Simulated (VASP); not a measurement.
## GdSi2Rh2: structure and properties in VASP

What structure and properties does LDA + U give GdSi2Rh2, and how near are they to the measured ones? The steps: first try, relaxing cell and atoms (LDA + U), second relaxation, single point with fields (LDA + U), band structure (LDA + U), density of states (LDA + U), vibrations at Γ (LDA + U), field gradients at the nuclei (LDA + U) and independent-particle dielectric function (LDA + U). The start is a computed cell from the Materials Project.

Method: LDA, DFT+U (Gd f 7 eV, Rh d 4 eV), spin-polarised from a ferromagnetic start; plane waves and PAW (Gd, Si, Rh_pv), in VASP 6.6.1.

**What experiment says.**

“Single crystal growth and characterization of GdRh2Si2” (2016, arxiv:1612.00781) reports for GdRh2Si2, ThCr2Si2-type tetragonal, by powder X-ray diffraction (crushed indium-flux-grown single crystals): lattice constant a 4.042 ± 0.002 Å [measurement temperature not stated; crushed flux-grown crystals]; lattice constant c 9.986 ± 0.004 Å [measurement temperature not stated; crushed flux-grown crystals].

## Step 1: Starting point

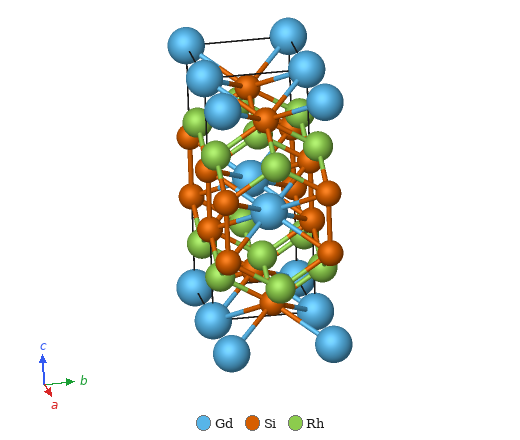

The starting structure, seen slightly off an axis (gadolinium blue, silicon orange, rhodium green). 2×1×1 cells are drawn. This picture shows the conventional cell, with its axes. Some periodic images of atoms are drawn too.

Coordinates:

```xyz
5
Lattice="-2.0271 2.0271 5.0064 2.0271 -2.0271 5.0064 2.0271 2.0271 -5.0064" Properties=species:S:1:pos:R:3 pbc="T T T"
Gd    0.0000    0.0000    0.0000
Si    0.0000    0.0000    6.2393
Si    0.0000    0.0000    3.7735
Rh    0.0000    2.0271    2.5032
Rh    2.0271    0.0000    2.5032
```

## Step 2: First try

This run is made with a changed input; what comes of it follows.

File INCAR:

```
SYSTEM = GdSi2Rh2
PREC = Accurate
ENCUT = 450
EDIFF = 1E-06
NELM = 78
ISMEAR = 1
SIGMA = 0.2
LREAL = .FALSE.
ALGO = Normal
GGA = CA
NBANDS = 37
ISPIN = 2
MAGMOM = 7 0 0 0.6 0.6
LDAU = .TRUE.
LDAUTYPE = 2
LDAUL = 3 -1 2
LDAUU = 7 0 4
LDAUJ = 0 0 0
LDAUPRINT = 1
LASPH = .TRUE.
LMAXMIX = 6
AMIX = 0.2
BMIX = 1E-04
AMIX_MAG = 0.8
BMIX_MAG = 1E-04
LORBIT = 11
LWAVE = .FALSE.
LCHARG = .FALSE.
KPAR = 4
IBRION = 3
NSW = 30
ISIF = 3
EDIFFG = -0.01
POTIM = 3
```

File POSCAR:

```
GdSi2Rh2
1.0
   -2.0271211900      2.0271211900      5.0063684800
    2.0271211900     -2.0271211900      5.0063684800
    2.0271211900      2.0271211900     -5.0063684800
Gd Si Rh
1 2 2
Direct
    0.0000000000      0.0000000000      0.0000000000
    0.6231337200      0.6231337200      0.0000000000
    0.3768662800      0.3768662800      0.0000000000
    0.7500000000      0.2500000000      0.5000000000
    0.2500000000      0.7500000000      0.5000000000
```

File KPOINTS:

```
Automatic mesh
0
Gamma
7 7 7
0 0 0
```

The projector-augmented-wave data sets are Gd, Si and Rh_pv (PBE family, release 64).

Started as:

```sh
> mpirun -np 4 vasp_std
```

Log:

```text
[banner, memory and clock lines left out]
running    4 mpi-ranks, on    1 nodes
[...]
|                                                                             |
|               ----> ADVICE to this user running VASP <----                  |
|                                                                             |
|     You enforced a specific xc type in the INCAR file but a different       |
|     [... a line on the potential file left out ...]
|     I HOPE YOU KNOW WHAT YOU ARE DOING!                                     |
|                                                                             |

 LDA part: xc-table for (Slater(with rela. corr.)+CA(PZ))
 , standard interpolation
 POSCAR, INCAR and KPOINTS ok, starting setup
[...]
entering main loop
       N       E                     dE             d eps       ncg     rms          rms(c)
DAV:   1     0.451723078729E+03    0.45172E+03   -0.25029E+04  9515   0.595E+03
DAV:   2     0.152657402201E+02   -0.43646E+03   -0.40514E+03  9190   0.859E+02
DAV:   3    -0.303452176981E+02   -0.45611E+02   -0.43505E+02  9239   0.161E+02
DAV:   4    -0.338484775660E+02   -0.35033E+01   -0.34796E+01 11458   0.330E+01
[...]
DAV:  18    -0.387352037308E+02   -0.61215E-05   -0.40405E-06  6168   0.154E-02    0.117E-02
DAV:  19    -0.387352056403E+02   -0.19095E-05   -0.16133E-06  5259   0.101E-02    0.722E-03
DAV:  20    -0.387352061966E+02   -0.55635E-06   -0.55602E-07  3982   0.119E-02
   1 F= -.38735206E+02 E0= -.38733808E+02  d E =-.387352E+02  mag=     7.2519
 -1.788138161534222E-017
quench:  g(F)=  0.152E+00 g(S)=  0.358E+01 dE (1.order)=-0.746E+01
[...]
N       E                     dE             d eps       ncg     rms          rms(c)
|                                                                             |
|     EEEEEEE  RRRRRR   RRRRRR   OOOOOOO  RRRRRR      ###     ###     ###     |
|     E        R     R  R     R  O     O  R     R     ###     ###     ###     |
|     E        R     R  R     R  O     O  R     R     ###     ###     ###     |
|     EEEEE    RRRRRR   RRRRRR   O     O  RRRRRR       #       #       #      |
|     E        R   R    R   R    O     O  R   R                               |
|     E        R    R   R    R   O     O  R    R      ###     ###     ###     |
|     EEEEEEE  R     R  R     R  OOOOOOO  R     R     ###     ###     ###     |
|                                                                             |
|     ERROR FEXCF: supplied exchange-correlation table                        |
|      is too small, maximal index : 4518                                     |
|                                                                             |
|       ---->  I REFUSE TO CONTINUE WITH THIS SICK JOB ... BYE!!! <----       |
|                                                                             |

1
1
1
1
```

The job ended after 1.9 min (4 MPI ranks of Intel Xeon Platinum 8259CL at 2.50GHz (Skylake/Cascade Lake), shared host).

The logs omit lines about the potential files and the build; timing stands in the text.

The run ended with an error.

VASP's message: “ERROR FEXCF: supplied exchange-correlation table is too small, maximal index : 4518”. No number of this run is used.

The fault in the input: ionic step far too long (POTIM = 3.0 and IBRION = 3). Lower POTIM, or use IBRION = 2.

## Step 3: Relaxing cell and atoms (LDA + U)

The start need not lie at this functional's minimum. ISIF = 3 frees volume, shape and positions, and EDIFFG sets the threshold on forces and stress at which the search stops.

INCAR, as its differences from that of step 2:

```diff
@@ -4,3 +4,3 @@
 EDIFF = 1E-06
-NELM = 78
+NELM = 150
 ISMEAR = 1
@@ -29,6 +29,5 @@
 KPAR = 4
-IBRION = 3
-NSW = 30
+IBRION = 2
+NSW = 60
 ISIF = 3
 EDIFFG = -0.01
-POTIM = 3
```

POSCAR is that of step 2.

KPOINTS is that of step 2.

Started as:

```sh
> mpirun -np 4 vasp_std
```

Log:

```text
[banner, memory and clock lines left out]
running    4 mpi-ranks, on    1 nodes
 distrk:  each k-point on    1 cores,    4 groups
 distr:  one band on    1 cores,    1 groups

 POSCAR found type information on POSCAR GdSiRh
 POSCAR found :  3 types and       5 ions
 [... a notice as in an earlier step ...]

 LDA part: xc-table for (Slater(with rela. corr.)+CA(PZ))
 , standard interpolation
 POSCAR, INCAR and KPOINTS ok, starting setup
 FFT: planning ... GRIDC
 FFT: planning ... GRID_SOFT
 FFT: planning ... GRID
 WAVECAR not read
 entering main loop
       N       E                     dE             d eps       ncg     rms          rms(c)
[... 20 cycles as in an earlier step ...]
   1 F= -.38735206E+02 E0= -.38733808E+02  d E =-.387352E+02  mag=     7.2519
 curvature:   0.00 expect dE= 0.000E+00 dE for cont linesearch  0.000E+00
 trial: gam= 0.00000 g(F)=  0.254E-01 g(S)=  0.596E+00 ort = 0.000E+00 (trialstep = 0.100E+01)
 search vector abs. value=  0.622E+00
 bond charge predicted
       N       E                     dE             d eps       ncg     rms          rms(c)
DAV:   1    -0.602752185194E+02   -0.21540E+02   -0.30176E+02  8757   0.210E+02    0.301E+02
DAV:   2    -0.415355128573E+02    0.18740E+02   -0.51163E+01  9120   0.128E+02    0.138E+02
DAV:   3    -0.417277397867E+02   -0.19223E+00   -0.23016E+01 10246   0.716E+01BRMIX: very serious problems
 the old and the new charge density differ
 old charge density:    56.00000 new   56.00113
BRMIX: very serious problems
 the old and the new charge density differ
 old charge density:    56.00000 new   56.00113
BRMIX: very serious problems
 the old and the new charge density differ
 old charge density:    56.00000 new   56.00113
BRMIX: very serious problems
 the old and the new charge density differ
 old charge density:    56.00000 new   56.00113
    0.181E+02
DAV:   4    -0.404948511492E+02    0.12329E+01   -0.22633E+01 10587   0.212E+01BRMIX: very serious problems
 the old and the new charge density differ
 old charge density:    56.00113 new   56.00000
BRMIX: very serious problems
 the old and the new charge density differ
 old charge density:    56.00113 new   56.00000
BRMIX: very serious problems
 the old and the new charge density differ
 old charge density:    56.00113 new   56.00000
BRMIX: very serious problems
 the old and the new charge density differ
 old charge density:    56.00113 new   56.00000
    0.159E+02
DAV:   5    -0.399115736501E+02    0.58328E+00   -0.87422E-01 10108   0.326E+01    0.137E+02
DAV:   6    -0.391168611558E+02    0.79471E+00   -0.98044E-01 10202   0.293E+01    0.826E+01
DAV:   7    -0.386476162727E+02    0.46924E+00   -0.92340E-01 11142   0.214E+01    0.929E+01
DAV:   8    -0.385432141084E+02    0.10440E+00   -0.28921E-01 11424   0.821E+00    0.138E+02
DAV:   9    -0.385563526916E+02   -0.13139E-01   -0.48764E-02  8746   0.983E-01    0.101E+02
DAV:  10    -0.385540152083E+02    0.23375E-02   -0.41879E-03 10401   0.414E-01    0.926E+01
DAV:  11    -0.384919367059E+02    0.62079E-01   -0.71926E-02 10486   0.371E+00    0.363E+01
DAV:  12    -0.384777670691E+02    0.14170E-01   -0.76060E-02 10905   0.140E+00    0.605E+01
DAV:  13    -0.384825902581E+02   -0.48232E-02   -0.12090E-02 10152   0.703E-01    0.536E+01
DAV:  14    -0.384850623413E+02   -0.24721E-02   -0.50758E-03 11154   0.530E-01    0.207E+01
DAV:  15    -0.384859462641E+02   -0.88392E-03   -0.97188E-04 10144   0.311E-01    0.505E+00
DAV:  16    -0.384862354671E+02   -0.28920E-03   -0.28852E-04 10654   0.950E-02    0.417E-01
DAV:  17    -0.384862377244E+02   -0.22574E-05   -0.30150E-05  9387   0.654E-02    0.550E-01
DAV:  18    -0.384862439511E+02   -0.62267E-05   -0.32221E-05  9013   0.117E-01    0.603E-01
DAV:  19    -0.384862436179E+02    0.33319E-06   -0.67187E-06  8372   0.518E-02
   2 F= -.38486244E+02 E0= -.38485049E+02  d E =0.248963E+00  mag=     7.2399
[... from here on, the cycles between the ionic steps are left out ...]
   3 F= -.38857907E+02 E0= -.38856489E+02  d E =-.122701E+00  mag=     7.2456
   4 F= -.38857999E+02 E0= -.38856585E+02  d E =-.122793E+00  mag=     7.2454
   5 F= -.38857962E+02 E0= -.38856548E+02  d E =-.122756E+00  mag=     7.2453
   6 F= -.38857974E+02 E0= -.38856557E+02  d E =-.115556E-04  mag=     7.2441
   7 F= -.38858021E+02 E0= -.38856606E+02  d E =-.587548E-04  mag=     7.2446
   8 F= -.38858021E+02 E0= -.38856606E+02  d E =-.587523E-04  mag=     7.2447
   9 F= -.38858004E+02 E0= -.38856589E+02  d E =-.416513E-04  mag=     7.2450
  10 F= -.38858018E+02 E0= -.38856603E+02  d E =-.564702E-04  mag=     7.2448
  11 F= -.38858020E+02 E0= -.38856605E+02  d E =-.582948E-04  mag=     7.2447
 curvature:  -0.02 expect dE=-0.116E-05 dE for cont linesearch -0.100E-05
 ZBRENT: interpolating
 opt :   0.4159  next Energy=   -38.858021 (dE=-0.589E-04)
 bond charge predicted
       N       E                     dE             d eps       ncg     rms          rms(c)
DAV:   1    -0.388580213576E+02   -0.32895E-06   -0.66233E-06  6433   0.388E-02    0.175E-02
DAV:   2    -0.388580206461E+02    0.71147E-06   -0.15421E-06  3848   0.161E-02
  12 F= -.38858021E+02 E0= -.38856605E+02  d E =-.586432E-04  mag=     7.2447
 curvature:  -0.00 expect dE=-0.999E-07 dE for cont linesearch -0.738E-07
 trial: gam=-0.18306 g(F)=  0.844E-05 g(S)=  0.277E-04 ort = 0.795E-04 (trialstep = 0.786E+00)
 search vector abs. value=  0.150E-04
 reached required accuracy - stopping structural energy minimisation
```

Wall time 11 min (4 MPI ranks); peak memory 1.4 GiB.

[end of part 1 of 9]

[Lines on the potential files, build, host, timing and source positions are cut from VASP's logs without a mark.]

[Logs are printed without paths, hosts, clocks, repeated set-up lines and the standing remarks that a program may print on its own settings, such as how far it seeks lower states.]

[Hosts, paths, dates, database ids (printed as entryN), source tags and the programs' standing remarks are cut or masked in the printed files.]

[A measured line is paired with the nearest computed mode of its activity, which favours agreement.]

[In band tables of VASP the shares of atoms and orbitals are scaled to a sum of 1 inside the atoms' spheres.]
